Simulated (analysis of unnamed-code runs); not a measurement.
# Polaron hop: hole on S in MgS

In MgS (Fm3̄m) one electron was removed, and the hole traps itself on an S atom with the lattice distorted round it. The picture follows the energy (PBEsol+U, 54 atoms) while all atoms move in a straight line from the structure with the hole on one atom to that with it on another, 5.2 Å away, keeping the lowest state found at each point.

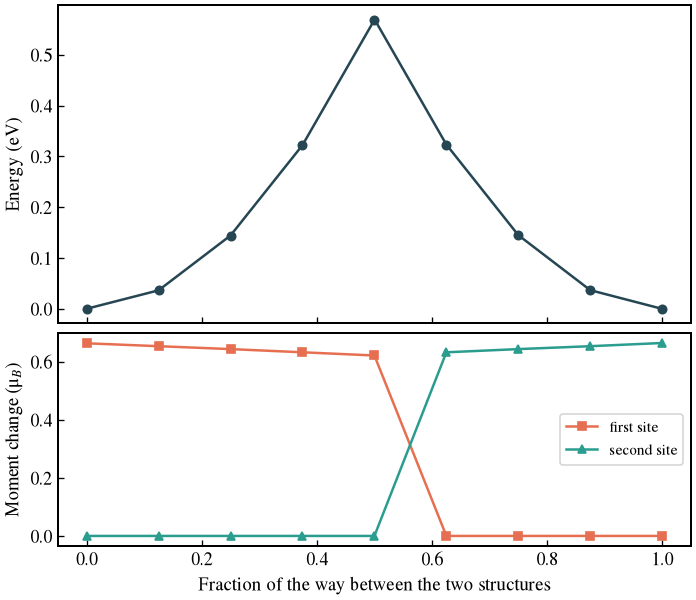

The energy rises to about 0.57 eV, where the state with the hole on the first atom crosses that with it on the second, 0.50 of the way along, and both ends are alike. At the start the hole sits on the first S atom, whose moment differs from that in the host by 0.66 μB; at the end it sits on the second. The straight line between the structures isn't the lowest path, and only a few of its points were run, so this is a rough figure for the barrier. Both the trapping and the barrier depend on the U that was chosen.

Values given without a source come from calculations.

Wall times in the study that this comes from, which may hold more runs than are used here (MgS, 54 atoms, k-mesh 1×1×1, cutoff 420 eV), all on 4 threads of Arm Neoverse V1, shared host:

| run | level | charge | runs | wall time |
| --- | --- | --- | --- | --- |
| relaxation of atoms | PBEsol+U | 0 | 1 | 26 s |
| relaxation of atoms | PBEsol+U, spin-polarised | +1 | 2 | 2 to 2.1 min each |
| SCF, from a saved state | PBEsol+U, spin-polarised | +1 | 10 | 19 to 29 s each |
| SCF | PBEsol+U, spin-polarised | +1 | 1 | 25 s |

Each time is that of one step. Some steps read the files of earlier runs, which need not all be listed here.
